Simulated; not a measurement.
# Single-point calculation of Au

Au (Im-3m, 1 atom in the cell), computed with DFT PBEsol, scalar-relativistic, plane waves, PAW, no spin polarisation.

The structure derives from a Materials Project entry. It belongs to a series of runs on one base structure; here: the database's cell and atoms. Figures and captions count atoms from 1; the log counts them from 0 in places.

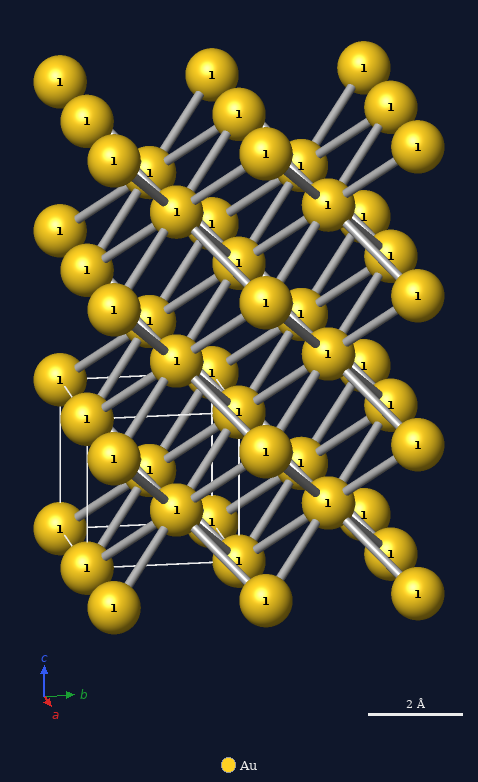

*The input geometry (ball-and-stick view of the cell 2 times as large as that of the calculation, set on its symmetry axes, repeated 2 × 2 × 3, seen slightly off an axis; atoms are numbered from 1 in the order of the input).*

**Input file**
```yaml
crystal:
  lattice:
    - [-1.657269, 1.657269, 1.657269]
    - [1.657269, -1.657269, 1.657269]
    - [1.657269, 1.657269, -1.657269]
  atoms:
    - { symbol: Au, position: [0.0, 0.0, 0.0] }
basis:
  ecutwfc: 420
kpoints:
  mp_grid: { grid: [18, 18, 18] }
hamiltonian:
  xc: pbesol
scf:
  occupations: { method: gaussian, width: 0.1 }
output:
  forces: true
  stress: true
  eigenvalues: true
  populations: true
```

Run on 1 thread of Arm Neoverse V2, 24 GiB of memory available, shared host.

Launch command:
```bash
dft run input.yaml --threads 1 --pin off --max-ram 2560MiB --backend cpu --events-out ev --progress --plain --runs-dir out
```

**Output**
```
Engine: dft, aarch64-unknown-linux-gnu
Pseudopotentials: kind: paw
Pseudopotential: Au, paw, valence charge 19, recommended cutoff 420 eV (normal), Au.paw
Functional definition: PBEsol
  exchange = pbesol_x
  correlation = pbesol_c
Crystal: 1 atoms, lattice volume = 18.207 Å³
Basis set: ecut = 420 eV, 369 PW (Γ), exchange–correlation on 40×40×40 points (8 copies of the dense FFT grid, shifted against one another)
Bands: 14, of which v1, the nominal top of the filled ones, is band 10 counted from 1 (9 counted from 0)
Symmetry: 48 space group operations
Space group: Im-3m (ITA 229), of the structure as read, at distance tolerance 2.6e-5 Å
k-points: 195 of 5832
Non-local potential: Au, projectors of the file, l = 0: 3, l = 1: 2, l = 2: 2, l = 3: 1
PAW form: soft (Blöchl's): semilocal exchange-correlation on the pseudo side does not see the compensation charge
PAW frozen core: Au, regenerated for the run's functional, and the local potential with it (the file was generated under x = pbe(κ = 0.804, μ = 0.2195149727645171), c = pbe(β = 0.06672455060314922))
PAW one-centre angular grid: Au, 590 points (default); XC on 64 Gauss nodes
Initial density: superposition of atomic densities (neutral atoms: chi_scale 0, normalization atom), corrected by the library's trained network
Initial wavefunctions: pseudopotential atomic-orbital guess
Functional: x = pbesol(κ = 0.804, μ = 0.12345679012345678), c = pbesol(β = 0.046)
SCF iter   1: F=—  HF=-13007.045748 eV  |F-HF|=—  |Δ(HF+E_count)|=         —  Δρ=7.06e-3  dr2=8.49e-3  ethr=1.77e-3  ⟨swp⟩=4.6  Hψ=13601  notcnv=0
preconditioner: auto → Kerker (q_TF=auto, 2.748 Å⁻¹)  [metal: Δε(μ)=0.087 eV  Ē_g=15.483 eV  σ=0.100 eV  W_gap=0.46  n_scr=12 (ndim 8)  ℏωp=28.9 eV  f_vac=0.000  D(μ)=0.13/eV (n_scr^D=0)]
SCF iter   2: F=—  HF=-13007.043803 eV  |F-HF|=—  |Δ(HF+E_count)|=   1.95e-3  Δρ=2.99e-3  dr2=1.41e-3  ethr=4.47e-5  ⟨swp⟩=1.0  Hψ=4290  notcnv=0
preconditioner: auto → none  [insulator: Δε(μ)=0.097 eV  Ē_g=15.511 eV  σ=0.100 eV  W_gap=0.50  n_scr=12 (ndim 8)  ℏωp=28.9 eV  f_vac=0.000  D(μ)=0.14/eV (n_scr^D=0)  ε∞_Penn≈4.5]
SCF iter   3: F=—  HF=-13007.043400 eV  |F-HF|=—  |Δ(HF+E_count)|=   4.04e-4  Δρ=4.61e-4  dr2=1.46e-5  ethr=7.44e-6  ⟨swp⟩=2.1  Hψ=3632  notcnv=0
SCF iter   4: F=—  HF=-13007.043409 eV  |F-HF|=—  |Δ(HF+E_count)|=   9.07e-6  Δρ=4.44e-5  dr2=1.77e-7  ethr=7.68e-8  ⟨swp⟩=2.3  Hψ=3945  notcnv=0
iter 5 did not close the SCF: its close was put off for the readings that it lacked (scf_convergence_deferred on its scf_iter line)
SCF iter   5: F=-13007.043409 eV  HF=-13007.043409 eV  |F-HF|=1.64e-9  |Δ(HF+E_count)|=   1.31e-7  Δρ=4.90e-6  dr2=2.57e-9  ethr=9.34e-10  ⟨swp⟩=2.6  Hψ=4258  notcnv=0
SCF iter   6: F=-13007.043409 eV  HF=-13007.043409 eV  |F-HF|=2.11e-10  |Δ(HF+E_count)|=  2.96e-10  Δρ=1.27e-6  dr2=2.64e-10  ethr=1.35e-11  ⟨swp⟩=2.3  Hψ=9065  notcnv=0
SCF 1 converged in 6 iterations: F = -13007.043409 eV  dr2 = 2.64e-10
  greatest PAW one-centre occupation: 1.001 electrons in one spin orbital (limit 2), on the Au atom at site 0 (counted from 0), in its partial waves of l = 0
```

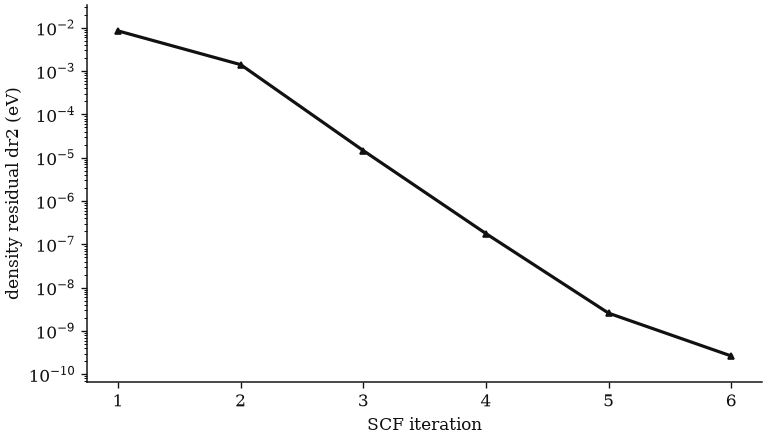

*Convergence of the self-consistent field: density residual dr2 against the SCF iteration.*

The residual falls at every step.

```
SCF converged after 6 iterations
Free energy (F): -13007.043409 eV
Harris-Foulkes:  -13007.043409 eV  (|F-HF|=2.11e-10)
Internal energy: -13007.042640 eV  (E = F + TS)
E sigma→0 (E₀):  -13007.043025 eV
Entropy (-TS):   -0.000769 eV (-0.769 meV/atom)
Fermi energy:    18.722012 eV
--- Per-component energies (eV) ---
  E_band       = -239.319699
  E_kinetic    = 603.297353
  E_local      = -1803.006236  (includes V_loc(G=0)·N_el)
  E_nonlocal   = 77.672587
  E_hartree    = 759.999891
  E_xc         = -225.873448
  E_vxc        = -273.656177  (∫ρ·V_xc dr)
  E_paw        = -9565.693726  (= ΣΔE_a)
  E_vpaw       = -363.629330  (= ΣTr[D̂ρ^β])
  E_aug_tail   = 0.001425  (compensation charges beyond the density's cutoff)
  E_ewald      = -2853.749966
  E_core_change = 0.309479  (= ΣΔE_core)
  E_smearing   = -0.000769  (= −TS)
  E_closure    = -0.000000  (closes the sum)
  Σ components = -13007.043409   (vs F -13007.043409, Δ=0.00e0)
--- Forces (eV/Å), atoms counted from 1 ---
  atom   1  Au    -0.00000000     0.00000000    -0.00000000
  max |Σ_I F_I| component: 1.19e-31 eV/Å
--- Stress (GPa, compression-positive) ---
       -9.557976       0.000000      -0.000000
        0.000000      -9.557976      -0.000000
        0.000000       0.000000      -9.557976
  P = ⅓ Tr σ = -9.5580 GPa (-95.580 kbar)
--- Band table (eV; the first three rows and the last of 195) ---
  k-point 0: bands = ["-86.6180", "-37.9288", "-37.9288", "-37.9288", "9.4344", "14.1650", "14.1650", "14.1650", "15.9260", "15.9260", "35.0573", "35.0573", "35.0573", "41.7941"]
  k-point 1: bands = ["-86.6177", "-37.9341", "-37.9308", "-37.9287", "9.5424", "14.1321", "14.1684", "14.2386", "15.8864", "15.9283", "35.0225", "35.0804", "35.1881", "40.5814"]
  k-point 2: bands = ["-86.6169", "-37.9494", "-37.9364", "-37.9285", "9.8583", "14.0387", "14.1754", "14.4555", "15.7888", "15.9360", "34.6999", "35.0407", "35.5687", "38.9225"]
  k-point 194: bands = ["-86.6008", "-38.0634", "-38.0634", "-38.0634", "12.4137", "12.4137", "16.9595", "16.9595", "16.9595", "24.8527", "24.8527", "24.8527", "27.6189", "33.9198"]
--- Löwdin populations: 1 site ---
  site symbol       q [e]
     0     Au     18.8354
  spilling = 0.008665 (of n_electrons = 19.000000)
```

**Summary**

```csv
quantity,value
outcome,converged
space group (tolerance 0.01 Å),Im-3m (229)
electrons treated,19
free energy,−13007.0434 eV
Fermi energy,18.722 eV
gap on the k-point mesh,none (metallic)
pressure,−9.56 GPa
largest force (length of the vector),under 0.001 eV/Å
wall time,2.5 s
peak memory,0.31 GiB
```

**Notes**

Spin–orbit coupling is left out, which matters for Au. The cell is under a tension of 9.6 GPa at this level, so it is not at its equilibrium volume.
